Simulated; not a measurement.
**AsH2+ (triplet): one geometry, many settings at distance As1–H2 = 2.808 Å**

What do other methods and options give for AsH2+ (triplet) at this geometry, and how long do they take?

Program: an electronic-structure code, Gaussian basis. Level of theory: the settings change from run to run. These are calculated values, not measurements.

14 further runs of the same task are left out: 12 that didn't finish, 2 set aside as unsound or not needed.

**1. What is computed**

The geometry derives from a PBE0/def2-TZVP stationary point (not a proven minimum). One bond is set to the value named and the two fragments are kept rigid. No spin-orbit coupling is included. The filled d shell of As may be among the frozen orbitals whatever the setting's name suggests; the logs give the count.

3 atoms, charge 1, spin multiplicity 3.

Atoms are counted from 1 here; the program's logs count them from 0.

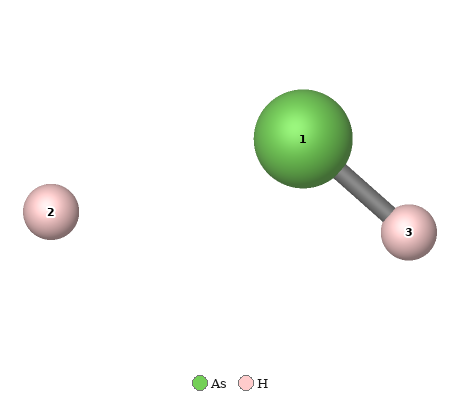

The structure; arsenic green, hydrogen pink; atoms are numbered from 1 in the order of the file.

**2. MP2 on UHF/def2-TZVP**

in.yaml

```yaml
crystal:
  periodic: [false, false, false]
  atoms:
    - {symbol: As, position_ang: [0.000000, -0.027290, 0.014881]}
    - {symbol: H, position_ang: [0.000000, 1.326920, -2.444993]}
    - {symbol: H, position_ang: [0.000000, 0.701605, 1.338892]}
basis:
  gaussian: {orbitals: def2-TZVP}
total_charge: 1
magnetization: {spin_polarized: true, initial_magnetization: 2}
correlation: {method: mp2, electrons: valence}
scf: {lower_state_search: full}
```

Launch:

```
> dft run in.yaml --threads 1 --pin off --events-out ev --progress --plain --max-ram 2393MiB
```

Standard output:

```text
Functional definition: HF
  name "HF"
  cite "Fock, Z. Phys. 61, 126 (1930) doi:10.1007/BF01340294"
  parent pbe
  exchange = exact_x
  correlation = 0
418 factors; integrals over basis functions are off by at most 1.0e-3 eV
mean field evaluation 1: about -60812.6614 eV, gradient 1.0e1 eV
mean field evaluation 2: about -60812.6633 eV, gradient 1.0e1 eV
mean field evaluation 4: about -60814.6964 eV, gradient 3.7e0 eV
mean field evaluation 8: about -60815.5137 eV, gradient 1.1e-1 eV
mean field evaluation 16: about -60814.5924 eV, gradient 7.3e0 eV
mean field evaluation 32: about -60815.5124 eV, gradient 1.7e-1 eV
mean field evaluation 64: about -60815.2084 eV, gradient 4.6e-2 eV
mean field evaluation 96: about -60814.3596 eV, gradient 4.3e-1 eV
mean field evaluation 128: about -60814.8872 eV, gradient 6.0e0 eV
mean field -60815.51339595 eV, -2234.9288950658 hartree, gradient 1.1e-6 eV, S^2 2.068754; 14 other end points of the search recorded, 0 dependent functions left out
9 core orbitals not correlated: weight in the atoms' cores, before any rotation towards them, 1.000 or more for the frozen orbitals, at most 0.000 for the correlated occupied ones
reference -60815.51339595 eV, -2234.9288950658 hartree; 9, 7 occupied and 42, 44 virtual orbitals, 418 factors
second order -5.48091612 eV of doubles, -0.00000000 eV of singles
Total energy: -60820.99431208 eV, -2235.1303150182 hartree
```

It took 8.5 s on 1 thread of Intel Xeon at 2.50GHz, shared host.

From the report: ⟨S²⟩ of the determinant 2.069 (pure triplet: 2.00).

**3. CCSDT/cc-pVDZ**

in.yaml

```yaml
crystal:
  periodic: [false, false, false]
  atoms:
    - {symbol: As, position_ang: [0.000000, -0.027290, 0.014881]}
    - {symbol: H, position_ang: [0.000000, 1.326920, -2.444993]}
    - {symbol: H, position_ang: [0.000000, 0.701605, 1.338892]}
basis:
  gaussian: {orbitals: cc-pVDZ}
total_charge: 1
magnetization: {spin_polarized: false, initial_magnetization: 2}
hamiltonian: {xc: {name: PBE}}
correlation: {method: ccsdt, electrons: outside_noble_gas}
scf: {lower_state_search: off}
output: {forces: true}
```

Launched as before.

Standard output:

```text
Functional definition: PBE
  name "PBE"
  cite "Perdew, Burke & Ernzerhof, Phys. Rev. Lett. 77, 3865 (1996) doi:10.1103/PhysRevLett.77.3865"
  parent pbe
  parameter kappa = 0.804
  parameter beta = 0.06672455060314922
  exchange = pbe_x(kappa = kappa, mu = beta*pi^2/3)
  correlation = pbe_c(beta = beta)
these checks for a lower state are left out or cut short: starts, cluster_reference, orbital_swaps, neighbouring_geometries, increment
686 factors; integrals over basis functions are off by at most 1.5e-7 eV
mean field evaluation 1: about -60846.0619 eV, gradient 1.8e1 eV
mean field evaluation 2: about -60846.0605 eV, gradient 1.8e1 eV
mean field evaluation 4: about -60850.1953 eV, gradient 4.7e0 eV
mean field evaluation 8: about -60850.4176 eV, gradient 6.8e-1 eV
mean field evaluation 16: about -60850.4292 eV, gradient 5.7e-4 eV
mean field -60850.42917820 eV, -2236.2120263965 hartree, gradient 6.6e-6 eV, S^2 2.000000; 0 other end points of the search recorded, 0 dependent functions left out
14 core orbitals not correlated: weight in the atoms' cores, before any rotation towards them, 1.000 or more for the frozen orbitals, at most 0.000 for the correlated occupied ones
reference -60813.76394128 eV, -2234.8646037923 hartree; 4, 2 occupied and 19, 21 virtual orbitals, 686 factors
second order -2.01578841 eV of doubles, -0.39528409 eV of singles
cycle   1  -2.81548397 eV  change   -4.1e-1 eV  update   6.7e-2
cycle   2  -3.09765041 eV  change   -2.8e-1 eV  update   3.7e-2
cycle   3  -3.09649926 eV  change    1.2e-3 eV  update   1.2e-2
cycle   4  -3.10058515 eV  change   -4.1e-3 eV  update   6.5e-3
cycle   5  -3.10157729 eV  change   -9.9e-4 eV  update   4.4e-3
cycle   6  -3.10067888 eV  change    9.0e-4 eV  update   3.8e-3
cycle   7  -3.10596842 eV  change   -5.3e-3 eV  update   2.8e-3
cycle   8  -3.10724206 eV  change   -1.3e-3 eV  update   1.3e-3
cycle   9  -3.10674808 eV  change    4.9e-4 eV  update   6.4e-4
cycle  10  -3.10699488 eV  change   -2.5e-4 eV  update   3.3e-4
cycle  11  -3.10705911 eV  change   -6.4e-5 eV  update   2.1e-4
cycle  12  -3.10704841 eV  change    1.1e-5 eV  update   1.4e-4
cycle  13  -3.10695166 eV  change    9.7e-5 eV  update   1.0e-4
cycle  14  -3.10695327 eV  change   -1.6e-6 eV  update   6.2e-5
cycle  15  -3.10701234 eV  change   -5.9e-5 eV  update   3.5e-5
cycle  16  -3.10703409 eV  change   -2.2e-5 eV  update   2.2e-5
cycle  17  -3.10701297 eV  change    2.1e-5 eV  update   9.7e-6
cycle  18  -3.10700790 eV  change    5.1e-6 eV  update   4.6e-6
cycle  19  -3.10700755 eV  change    3.5e-7 eV  update   2.7e-6
cycle  20  -3.10700962 eV  change   -2.1e-6 eV  update   1.7e-6
cycle  21  -3.10701027 eV  change   -6.4e-7 eV  update   8.5e-7
cycle  22  -3.10700988 eV  change    3.9e-7 eV  update   4.5e-7
cycle  23  -3.10700953 eV  change    3.5e-7 eV  update   2.7e-7
cycle  24  -3.10700940 eV  change    1.3e-7 eV  update   1.6e-7
the calculation of the forces begins
Total energy: -60816.87095068 eV, -2234.9787842818 hartree
Atom 0 at     0.000000    -0.027290     0.014881 Å, force     0.000000    -0.253055    -0.761447 eV/Å
Atom 1 at     0.000000     1.326920    -2.444993 Å, force     0.000000    -0.115902     0.349571 eV/Å
Atom 2 at     0.000000     0.701605     1.338892 Å, force    -0.000000     0.368957     0.411876 eV/Å
Dipole moment:    -0.000000     0.119538     0.041191 e Å
Checks for a lower state left out: starts, cluster_reference, orbital_swaps, neighbouring_geometries, increment
```

Wall time 19 s (1 thread of Intel Xeon at 2.50GHz, shared host).

From the report: correlation -3.1070 eV; T1 0.071; largest double amplitude 0.09. The orbitals are Kohn-Sham ones, so correlation energy and T1 don't compare with those on Hartree-Fock orbitals.

**4. BCCD(T)/cc-pVDZ**

in.yaml, as its differences from that of step 3:

```diff
@@ -10,5 +10,3 @@
 magnetization: {spin_polarized: false, initial_magnetization: 2}
-hamiltonian: {xc: {name: PBE}}
-correlation: {method: ccsdt, electrons: outside_noble_gas}
-scf: {lower_state_search: off}
-output: {forces: true}
+hamiltonian: {xc: {name: r2SCAN}}
+correlation: {method: bccd_t, electrons: valence, diis_vectors: 12}
```

Launched as before.

Standard output:

```text
Functional definition: r2SCAN
  name "r2SCAN"
  cite "Furness, Kaplan, Ning, Perdew & Sun, J. Phys. Chem. Lett. 11, 8208 (2020) doi:10.1021/acs.jpclett.0c02405"
  cite "Furness, Kaplan, Ning, Perdew & Sun, J. Phys. Chem. Lett. 11, 9248 (2020) doi:10.1021/acs.jpclett.0c03077"
  parent r2scan
  parameter k0 = 0.174
  parameter k1 = 0.065
  parameter a1 = 4.9479
  exchange = r2scan_x(k0 = k0, k1 = k1, a1 = a1)
  correlation = r2scan_c
417 factors; integrals over basis functions are off by at most 1.1e-3 eV
mean field evaluation 1: about -60855.3267 eV, gradient 1.6e1 eV
mean field evaluation 2: about -60855.3241 eV, gradient 1.6e1 eV
mean field evaluation 4: about -60858.6619 eV, gradient 4.7e0 eV
mean field evaluation 8: about -60859.1370 eV, gradient 2.6e-1 eV
mean field evaluation 16: about -60859.1376 eV, gradient 4.3e-4 eV
mean field evaluation 32: about -60859.0783 eV, gradient 1.1e0 eV
mean field evaluation 64: about -60849.5446 eV, gradient 1.0e1 eV
mean field -60859.13756805 eV, -2236.5320538209 hartree, gradient 1.9e-6 eV, S^2 2.000000; 7 other end points of the search recorded, 0 dependent functions left out
mean field evaluation 96: about -60814.0120 eV, gradient 3.3e0 eV
9 core orbitals not correlated: weight in the atoms' cores, before any rotation towards them, 1.000 or more for the frozen orbitals, at most 0.000 for the correlated occupied ones
reference -60813.85917459 eV, -2234.8681035518 hartree; 9, 7 occupied and 19, 21 virtual orbitals, 417 factors
second order -2.50458221 eV of doubles, -0.50016995 eV of singles
cycle   1  -3.37893720 eV  change   -3.8e-1 eV  update   6.3e-2
cycle   2  -3.56108012 eV  change   -1.8e-1 eV  update   3.2e-2
cycle   3  -3.57024309 eV  change   -9.2e-3 eV  update   1.3e-2
cycle   4  -3.56575020 eV  change    4.5e-3 eV  update   4.6e-3
cycle   5  -3.56417727 eV  change    1.6e-3 eV  update   1.6e-3
cycle   6  -3.56350655 eV  change    6.7e-4 eV  update   9.3e-4
cycle   7  -3.56353528 eV  change   -2.9e-5 eV  update   7.5e-4
cycle   8  -3.56404151 eV  change   -5.1e-4 eV  update   5.4e-4
cycle   9  -3.56413246 eV  change   -9.1e-5 eV  update   2.5e-4
cycle  10  -3.56411185 eV  change    2.1e-5 eV  update   1.2e-4
cycle  11  -3.56412294 eV  change   -1.1e-5 eV  update   6.7e-5
cycle  12  -3.56411731 eV  change    5.6e-6 eV  update   3.5e-5
cycle  13  -3.56411606 eV  change    1.2e-6 eV  update   2.0e-5
perturbative correction -0.06429492 eV, -0.0023627946 hartree
Total energy: -60817.48758557 eV, -2235.0014451959 hartree
```

Run time: 15 s. Hardware: 1 thread of Intel Xeon at 2.50GHz, shared host.

From the report: correlation -3.6284 eV; largest double amplitude 0.07.

**5. CASSCF(2,8)/cc-pVDZ**

in.yaml, as its differences from that of step 4:

```diff
@@ -10,3 +10,2 @@
 magnetization: {spin_polarized: false, initial_magnetization: 2}
-hamiltonian: {xc: {name: r2SCAN}}
-correlation: {method: bccd_t, electrons: valence, diis_vectors: 12}
+correlation: {active_space: {window: {electrons: 2, orbitals: 8}, states: [{multiplicity: 3, weights: [1, 1]}]}}
```

Launched as before.

Standard output:

```text
Functional definition: HF
  name "HF"
  cite "Fock, Z. Phys. 61, 126 (1930) doi:10.1007/BF01340294"
  parent pbe
  exchange = exact_x
  correlation = 0
686 factors; integrals over basis functions are off by at most 1.5e-7 eV
mean field evaluation 1: about -60811.9324 eV, gradient 9.2e0 eV
mean field evaluation 2: about -60811.9403 eV, gradient 9.2e0 eV
mean field evaluation 4: about -60814.1127 eV, gradient 3.6e0 eV
mean field evaluation 8: about -60814.5244 eV, gradient 6.3e-1 eV
mean field evaluation 16: about -60814.0145 eV, gradient 4.7e0 eV
mean field evaluation 32: about -60814.5290 eV, gradient 2.9e-2 eV
mean field -60814.52904957 eV, -2234.8927210033 hartree, gradient 6.6e-6 eV, S^2 2.000000; 7 other end points of the search recorded, 0 dependent functions left out
reference -60814.52904957 eV, -2234.8927210033 hartree; 18, 16 occupied and 19, 21 virtual orbitals, 686 factors
state -60814.53797610 eV, -2234.8930490474 hartree
state -60814.26255345 eV, -2234.8829274515 hartree
Total energy: -60814.40026477 eV, -2234.8879882494 hartree
```

Wall time 26 s (1 thread of Intel Xeon at 2.50GHz, shared host).

From the report: 64 determinants; active occupations (of the averaged states) 1.00, 0.50, 0.50, 0.00, 0.00, 0.00, 0.00, 0.00.

**6. CCSDT on UHF/6-31G**

in.yaml

```yaml
crystal:
  periodic: [false, false, false]
  atoms:
    - {symbol: As, position_ang: [0.000000, -0.027290, 0.014881]}
    - {symbol: H, position_ang: [0.000000, 1.326920, -2.444993]}
    - {symbol: H, position_ang: [0.000000, 0.701605, 1.338892]}
basis:
  gaussian: {orbitals: 6-31G, point_charges: [{charge: -1.00, position_ang: [2.546, -0.135, 0.140]}]}
total_charge: 1
magnetization: {spin_polarized: true, initial_magnetization: 2}
correlation: {method: ccsdt, electrons: valence, diis_vectors: 2}
```

Same command.

Standard output:

```text
Functional definition: HF
  name "HF"
  cite "Fock, Z. Phys. 61, 126 (1930) doi:10.1007/BF01340294"
  parent pbe
  exchange = exact_x
  correlation = 0
512 factors; integrals over basis functions are off by at most 6.3e-8 eV
mean field evaluation 1: about -60809.0376 eV, gradient 8.1e0 eV
mean field evaluation 2: about -60809.0415 eV, gradient 8.1e0 eV
mean field evaluation 4: about -60811.0355 eV, gradient 3.2e0 eV
mean field evaluation 8: about -60811.4611 eV, gradient 1.5e-1 eV
mean field evaluation 16: about -60812.0386 eV, gradient 3.4e0 eV
mean field evaluation 32: about -60811.4646 eV, gradient 1.0e-1 eV
mean field evaluation 64: about -60812.0862 eV, gradient 9.4e-2 eV
mean field evaluation 96: about -60812.0842 eV, gradient 3.1e-1 eV
mean field evaluation 128: about -60808.5274 eV, gradient 2.9e0 eV
mean field evaluation 160: about -60809.0975 eV, gradient 1.1e0 eV
mean field evaluation 192: about -60806.9854 eV, gradient 1.8e-3 eV
mean field evaluation 224: about -60810.4359 eV, gradient 1.8e-2 eV
mean field evaluation 256: about -60808.9275 eV, gradient 5.5e-3 eV
mean field -60812.08309795 eV, -2234.8028339392 hartree, gradient 4.8e-6 eV, S^2 2.005769; 10 other end points of the search recorded, 0 dependent functions left out
determinant -60812.08309795 eV, -2234.8028339392 hartree, with singles and doubles -60817.02963316 eV, -2234.9846157554 hartree
determinant -60811.46210462 eV, -2234.7800128554 hartree, with singles and doubles -60816.43247897 eV, -2234.9626707436 hartree
determinant -60810.43590844 eV, -2234.7423008412 hartree, with singles and doubles -60815.02279962 eV, -2234.9108659829 hartree
determinant -60809.02060160 eV, -2234.6902892744 hartree, with singles and doubles -60813.73532514 eV, -2234.8635521686 hartree
determinant -60808.92747906 eV, -2234.6868670841 hartree, with singles and doubles -60814.02685090 eV, -2234.8742655425 hartree
determinant -60808.64439498 eV, -2234.6764639358 hartree, with singles and doubles -60813.45544928 eV, -2234.8532669206 hartree
9 core orbitals not correlated: weight in the atoms' cores, before any rotation towards them, 1.000 or more for the frozen orbitals, at most 0.000 for the correlated occupied ones
reference -60812.08309795 eV, -2234.8028339392 hartree; 9, 7 occupied and 15, 17 virtual orbitals, 512 factors
second order -4.87161985 eV of doubles, -0.00000000 eV of singles
cycle   1  -4.75698317 eV  change    1.1e-1 eV  update   4.9e-2
cycle   2  -4.98809369 eV  change   -2.3e-1 eV  update   2.1e-2
cycle   3  -4.98566647 eV  change    2.4e-3 eV  update   7.8e-3
cycle   4  -4.98527787 eV  change    3.9e-4 eV  update   3.3e-3
cycle   5  -4.98405890 eV  change    1.2e-3 eV  update   2.3e-3
cycle   6  -4.98465859 eV  change   -6.0e-4 eV  update   1.2e-3
cycle   7  -4.98434901 eV  change    3.1e-4 eV  update   7.8e-4
cycle   8  -4.98447799 eV  change   -1.3e-4 eV  update   5.5e-4
cycle   9  -4.98441301 eV  change    6.5e-5 eV  update   4.1e-4
cycle  10  -4.98446513 eV  change   -5.2e-5 eV  update   2.9e-4
cycle  11  -4.98441009 eV  change    5.5e-5 eV  update   1.8e-4
cycle  12  -4.98443947 eV  change   -2.9e-5 eV  update   1.3e-4
cycle  13  -4.98442216 eV  change    1.7e-5 eV  update   1.0e-4
cycle  14  -4.98441911 eV  change    3.1e-6 eV  update   8.6e-5
cycle  15  -4.98440081 eV  change    1.8e-5 eV  update   7.5e-5
cycle  16  -4.98439976 eV  change    1.0e-6 eV  update   6.2e-5
cycle  17  -4.98438877 eV  change    1.1e-5 eV  update   4.9e-5
cycle  18  -4.98438915 eV  change   -3.8e-7 eV  update   3.8e-5
cycle  19  -4.98438889 eV  change    2.7e-7 eV  update   2.8e-5
cycle  20  -4.98439329 eV  change   -4.4e-6 eV  update   1.9e-5
cycle  21  -4.98439382 eV  change   -5.3e-7 eV  update   1.3e-5
cycle  22  -4.98439548 eV  change   -1.7e-6 eV  update   1.0e-5
cycle  23  -4.98439612 eV  change   -6.5e-7 eV  update   8.5e-6
cycle  24  -4.98439691 eV  change   -7.9e-7 eV  update   7.5e-6
cycle  25  -4.98439703 eV  change   -1.2e-7 eV  update   6.7e-6
cycle  26  -4.98439743 eV  change   -4.0e-7 eV  update   6.0e-6
cycle  27  -4.98439745 eV  change   -2.6e-8 eV  update   5.3e-6
cycle  28  -4.98439762 eV  change   -1.6e-7 eV  update   4.6e-6
cycle  29  -4.98439731 eV  change    3.0e-7 eV  update   3.7e-6
cycle  30  -4.98439730 eV  change    1.0e-8 eV  update   2.9e-6
cycle  31  -4.98439714 eV  change    1.7e-7 eV  update   2.4e-6
cycle  32  -4.98439703 eV  change    1.1e-7 eV  update   2.1e-6
cycle  33  -4.98439690 eV  change    1.3e-7 eV  update   1.8e-6
Total energy: -60817.06749484 eV, -2234.9860071465 hartree
```

Run time: 30 s. Hardware: 1 thread of Intel Xeon at 2.50GHz, shared host.

From the report: ⟨S²⟩ of the determinant 2.006 (pure triplet: 2.00); correlation -4.9844 eV; T1 0.007; largest double amplitude 0.06.

**7. CASCI(6,5)/cc-pVDZ**

in.yaml

```yaml
crystal:
  periodic: [false, false, false]
  atoms:
    - {symbol: As, position_ang: [0.000000, -0.027290, 0.014881]}
    - {symbol: H, position_ang: [0.000000, 1.326920, -2.444993]}
    - {symbol: H, position_ang: [0.000000, 0.701605, 1.338892]}
basis:
  gaussian: {orbitals: cc-pVDZ}
total_charge: 1
magnetization: {spin_polarized: false, initial_magnetization: 2}
correlation: {active_space: {window: {electrons: 6, orbitals: 5}, fixed_orbitals: true}}
accuracy: high
```

Same command.

Standard output:

```text
Functional definition: HF
  name "HF"
  cite "Fock, Z. Phys. 61, 126 (1930) doi:10.1007/BF01340294"
  parent pbe
  exchange = exact_x
  correlation = 0
679 factors; integrals over basis functions are off by at most 4.5e-9 eV
mean field evaluation 1: about -60811.9320 eV, gradient 9.2e0 eV
mean field evaluation 2: about -60811.9406 eV, gradient 9.2e0 eV
mean field evaluation 4: about -60814.1126 eV, gradient 3.6e0 eV
mean field evaluation 8: about -60814.5244 eV, gradient 6.2e-1 eV
mean field evaluation 16: about -60814.5290 eV, gradient 2.1e-8 eV
mean field evaluation 32: about -60814.3959 eV, gradient 5.5e-1 eV
mean field evaluation 64: about -60814.5292 eV, gradient 6.7e-1 eV
mean field -60814.52904971 eV, -2234.8927210086 hartree, gradient 2.1e-8 eV, S^2 2.000000; 7 other end points of the search recorded, 0 dependent functions left out
reference -60814.52904971 eV, -2234.8927210086 hartree; 18, 16 occupied and 19, 21 virtual orbitals, 679 factors
state -60814.76960317 eV, -2234.9015611851 hartree
Total energy: -60814.76960317 eV, -2234.9015611851 hartree
```

It took 3.9 s on 1 thread of Intel Xeon at 2.50GHz, shared host.

From the report: 48 determinants; active occupations 2.00, 1.97, 1.00, 1.00, 0.03.

(Continued in part 2 of 2.)
